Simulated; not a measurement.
The Ti³⁺ ion; electrons: [He] 2s2 2p5 3s2 3p6 3d2 (high spin). Theory: scalar-relativistic Kohn-Sham, BLYP, spin-polarised, spherical densities, finite nucleus (computed with the in-house radial solver).

```
Z 22
configuration [He] 2s2 2p5 3s2 3p6 3d2
relativity scalar-relativistic
functional b88,lyp
spin polarised
nucleus finite rms 3.5921 fm
c 137.035999084
```

Wanted: the radial probability densities P² of 3p up, 2p up and 3d up.

2p up: outer maximum at 0.216 bohr, ⟨r⟩ = 0.283 bohr, 0 nodes, eigenvalue −517.8 eV; 3p up: outer maximum at 0.853 bohr, ⟨r⟩ = 1.01 bohr, 1 node, eigenvalue −76.7 eV; 3d up: outer maximum at 0.833 bohr, ⟨r⟩ = 1.15 bohr, 0 nodes, eigenvalue −39.1 eV.

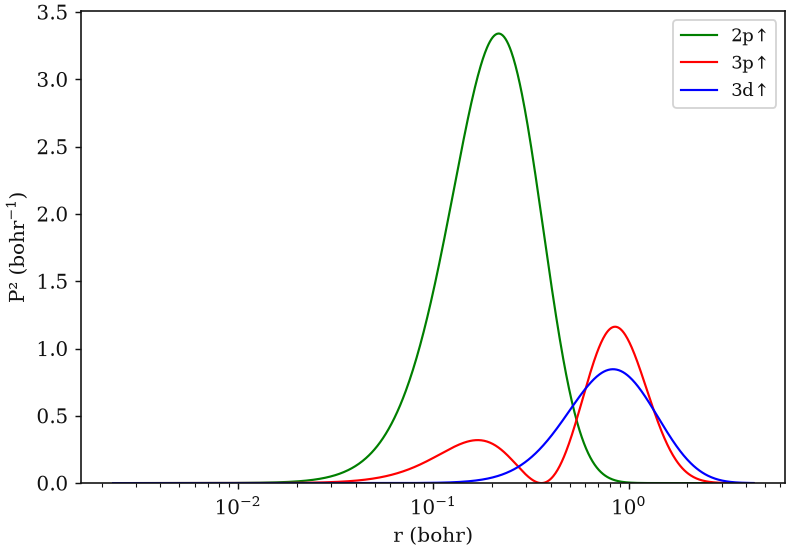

Run time: the run behind this took 0.16 s (wall time) on one thread (processor not recorded).
